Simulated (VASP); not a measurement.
# BrF3: molecular dynamics, part 4 of 4

What do the atoms of BrF3 do when heated? The start is a cell from a database of measured crystal structures.

VASP 6.6.1; PBEsol; plane waves and PAW (Br, F).

So far. Step 3 (Going on with the relaxation): The run ended after 38 ionic steps, 0.010 eV below its first step, once forces and stress met EDIFFG = -0.02.

## (4) Molecular dynamics (continued)

The trajectory, sampled:

```
time (fs)  T (K)  potential (meV/atom)
      1.0    100                   0.0
     18.0     63                   4.8
     34.0     53                   7.1
     51.0     68                   6.7
     67.0     78                   6.8
     84.0     85                   7.2
    101.0     69                  10.6
    117.0    101                   8.5
    134.0     91                  11.3
    150.0     84                  13.6
    167.0     88                  14.7
    184.0    100                  15.0
    200.0    116                  14.2
    217.0    115                  15.1
    233.0    137                  11.9
    250.0     91                  15.9
```

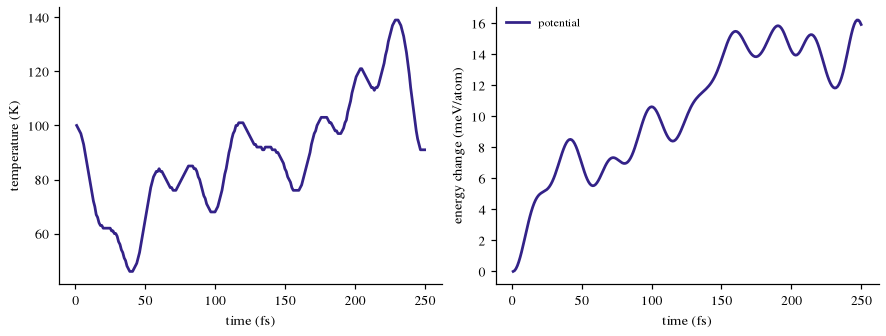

Temperature and energies against time.

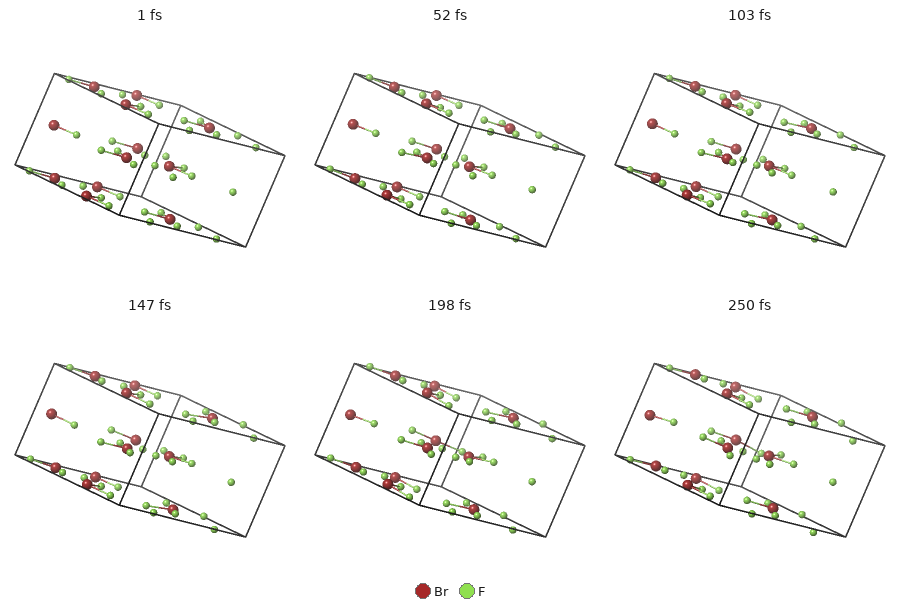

6 frames of the run. Bonds to atoms that aren't drawn are left out.

Mean square displacement at the end: Br 0.030 Å², F 0.083 Å².

Positions (Å) and forces (eV/Å) at 250.0 fs:

```xyz
32
Lattice="0.000 7.781 6.075 0.000 -7.781 6.075 5.559 0.000 -6.075" Properties=species:S:1:pos:R:3:forces:R:3 pbc="T T T"
Br    2.781   -1.220    2.568   -0.476   -0.238    0.673
Br    2.697    6.768    2.660   -0.118   -0.287   -0.238
Br    0.082    2.577    8.753    0.291   -0.284    0.363
Br    5.446    2.675   -3.339    0.201    0.639    1.872
Br    2.764    1.195    5.524    0.012   -0.133    0.005
Br    2.661    1.318   -0.332   -0.592   -0.293    0.586
Br    0.123   -2.802    5.719    0.078    0.055    0.096
Br    0.171    5.113    5.773   -0.653   -0.222   -0.271
F     2.892   -1.798    0.916    0.214   -0.584   -0.662
F     2.890   -1.793    7.142    0.211   -0.076   -0.077
F     5.494    1.741    1.124   -0.089    0.186   -0.182
F     5.307   -5.845    1.210   -0.074   -0.622   -1.921
F     2.833    1.864    3.858    0.033   -0.032    0.123
F     2.790   -5.731    4.161    0.244    0.628   -0.749
F     0.097   -2.253    4.017    0.042    0.443    0.344
F     5.491   -1.990    4.140    0.080    0.180    0.108
F     2.360    0.512    1.545    0.106    0.333    0.297
F     2.623    0.740    7.572   -0.007    0.008    0.080
F     0.359    4.332    7.734    0.021   -0.109    0.058
F     0.018   -3.244    7.865    0.047   -0.515   -0.262
F     2.593   -0.682    4.609    0.024    0.156    0.047
F     2.244   -0.397   -1.497    0.331    0.066    0.342
F     0.253   -4.590    4.773   -0.123   -0.263   -0.008
F     0.093    3.322    4.811    0.134   -0.136   -0.068
F     2.895   -2.920    3.162    0.212    0.366   -0.073
F     2.878    5.139    3.388   -0.130    0.125    0.094
F     0.001    0.944    9.521   -0.161    0.296   -0.024
F     5.310    0.998   -2.633    0.135    0.427    0.047
F     2.771    2.920    0.508    0.203   -0.309   -0.215
F     2.973    2.853    6.159   -0.165    0.134   -0.036
F     0.098    6.736    6.537    0.103    0.152   -0.033
F     0.135   -1.122    6.376   -0.150   -0.087   -0.303
```

Numbers from this step:

```yaml
electronic_cycles: 1017
electrons: 224
mean_temperature_over_the_second_half: 103.3 K
mean_potential_energy_over_the_second_half: -2.881 eV/atom
```

The pair distribution g(r) has structure finer than the step of the table below, so its rows give means over 0.5 Å, whole bins alone (the curve runs from 0.0429 to 5.96 Å). Peaks (Å: height): F-F 2.53: 2.01, 3.04: 1.85, 3.90: 1.51, 4.76: 1.75; F-Br 1.76: 9.31, 2.10: 5.20, 3.64: 2.02, 4.59: 1.55, 5.53: 1.81; Br-Br 3.90: 4.64, 4.41: 5.06, 4.84: 3.31, 5.53: 1.08.

Second half of the stage. Pair distribution g(r) against r; means over each step:

```
r (Å)    F-F    F-Br  Br-Br
  1.0      0       0      0
  1.5      0   0.741      0
  2.0      0    3.00      0
  2.5   1.17  0.0467      0
  3.0   1.55   0.493      0
  3.5   1.02    1.69  0.112
  4.0  0.791   0.634   1.71
  4.5   1.02    1.11   2.55
  5.0   1.13   0.568   1.05
  5.5  0.797    1.23  0.623
```

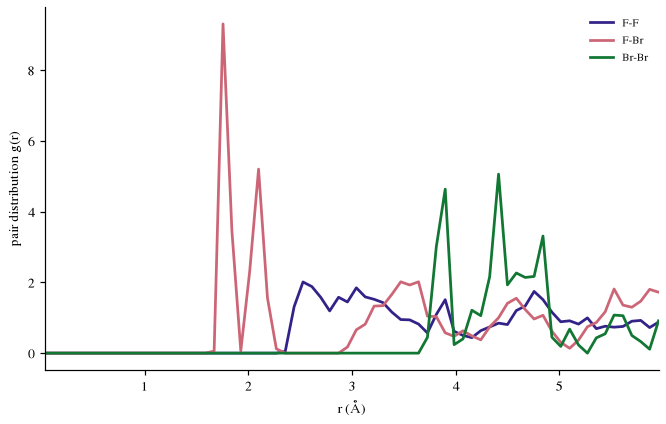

Pair distribution g(r), plotted against r.

Beyond half the shortest lattice vector, 4.1 Å, g(r) counts periodic images.

From every step, with the plain mean of all displacements taken off; figures from the saved frames alone differ a little. Mean square displacement against time:

```
time (fs)  Br (Å²)   F (Å²)
       20   0.0014  0.00325
       40   0.0035   0.0089
       60   0.0057   0.0141
       80   0.0081   0.0226
      100   0.0130   0.0306
      120   0.0165   0.0407
      140   0.0212   0.0513
      160   0.0288   0.0567
      180   0.0326   0.0618
      200   0.0345   0.0658
      220   0.0327   0.0725
      240   0.0298   0.0813
```

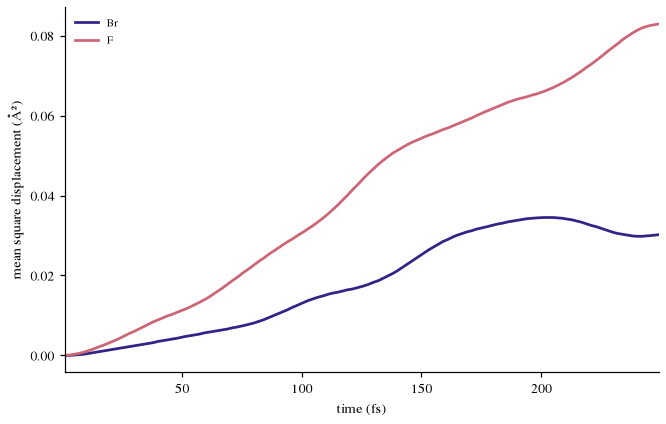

Mean square displacement, plotted against time.

## (5) Outcome

| Property | Result |
| --- | --- |
| stage 1 (nhc, 100 to 100 K) | mean temperature over the second half 103 K |

What this shows: Over the second half of the last stage the temperature averages 103 K, against a target of 100 K at its end. The stage lasts 249 fs, and over its second half the mean square displacements average 0.029 Å² for Br and 0.064 Å² for F. The run is short and the cell small, so averages carry sampling noise and a crystal can overheat past its melting point. Pair distances beyond half the cell's width count periodic images.

Wall times of the underlying runs (VASP, PBEsol, BrF3), all on 4 MPI ranks of Intel Xeon 6975P-C (Granite Rapids), shared host:

| run | atoms | k-mesh | cutoff | wall time |
| --- | --- | --- | --- | --- |
| cell relaxation (not converged) | 8 | 5×5×3 | 520 eV | 5.2 min |
| cell relaxation | 8 | 5×5×3 | 520 eV | 3.4 min |
| dynamics of 250 steps | 32 | 1×1×1 | 340 eV | 6.7 min |

[Lines on the potential files, build, host, timing and source positions are cut from VASP's logs without a mark.]

[Logs are printed without paths, hosts, clocks, repeated set-up lines and the standing remarks that a program may print on its own settings, such as how far it seeks lower states.]

[Hosts, paths, dates, database ids (printed as entryN), source tags and the programs' standing remarks are cut or masked in the printed files.]

[Runs that stopped without an error message from VASP are left out.]
